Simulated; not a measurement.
# MoSe₂ splits light in two

MoSe₂ in the hexagonal space group P6₃/mmc, with a = 3.288 Å and c = 12.900 Å. The response was computed with PBE, for independent particles, on a mesh of 9 × 9 × 2 k-points with the bands interpolated in between.

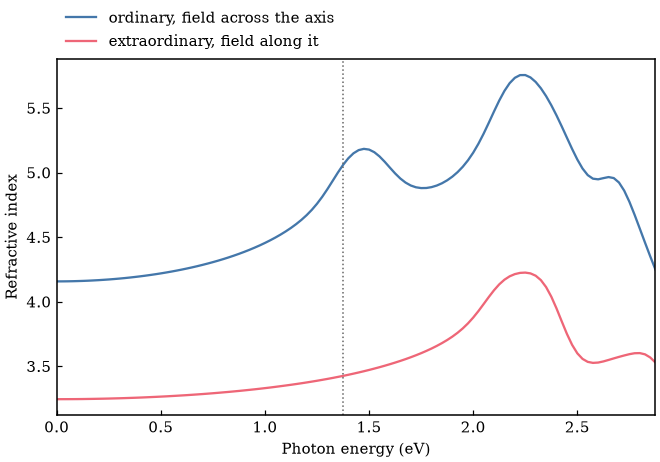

| photon energy (eV) | ordinary | extraordinary | difference |
| --- | --- | --- | --- |
| 0 | 4.157 | 3.244 | −0.913 |
| 1 | 4.455 | 3.330 | −1.125 |

In this calculation the crystal is optically negative below the gap: light polarised along the optic axis sees the lower index, and the difference far below the gap is −0.913. At 1.3 eV, just below the smallest vertical gap of 1.38 eV, it is −1.470. The dotted line marks that gap. Local fields are left out. They act differently on the two directions and can change the difference.

The smallest gap of all, 0.89 eV, is indirect; the weak absorption that sets in there needs phonons and is missing here. Since PBE tends to underestimate gaps, a measured index is probably lower.

Run time: 59 s on 4 threads of Intel Xeon Platinum 8488C (Sapphire Rapids), shared host (SCF, optical response and bands, PBE, MoSe2, 6 atoms, k-mesh 8×8×2, cutoff 420 eV, dense mesh 9×9×2).
